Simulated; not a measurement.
# The crystal structure of SrIn₂Te₄

SrIn₂Te₄ in the orthorhombic space group Cccm, a = 7.032 Å, b = 11.459 Å and c = 11.589 Å. The picture shows the structure after relaxing cell and atoms with LDA.

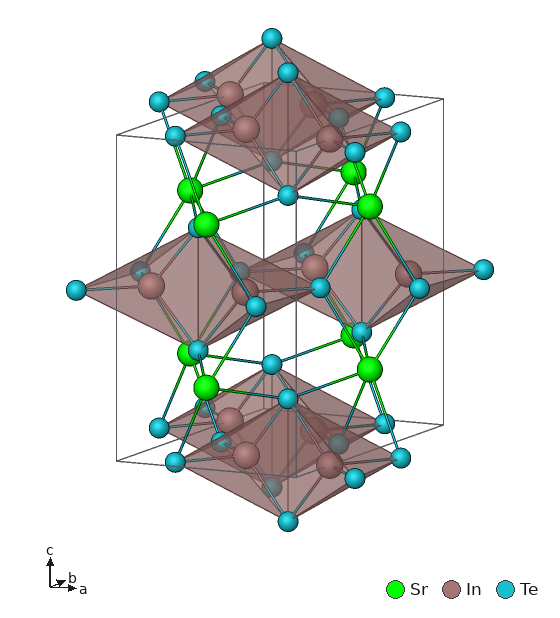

The In atoms sit inside the shaded polyhedra. Thin lines mark the conventional cell. Atoms beyond the cell are drawn where they complete the neighbours of those inside.

Each Sr has eight Te neighbours, 3.38–3.44 Å away. Each In has four Te neighbours, 2.76–2.83 Å away, at the corners of a distorted tetrahedron. The InTe₄ tetrahedra share edges with one another. Each Te is bound to two In and two Sr. The bonds link all atoms into one three-dimensional net.

With 4 formula units in a cell of 933.9 Å³ the density is 5.89 g/cm³. Whether SrIn₂Te₄ takes this structure at room conditions isn't tested here.

The run (cell relaxation, LDA, SrIn2Te4, 14 atoms, k-mesh 5×5×3, cutoff 420 eV) took 1.9 min on 4 threads of Intel Xeon Platinum 8259CL at 2.50GHz (Skylake/Cascade Lake), shared host.
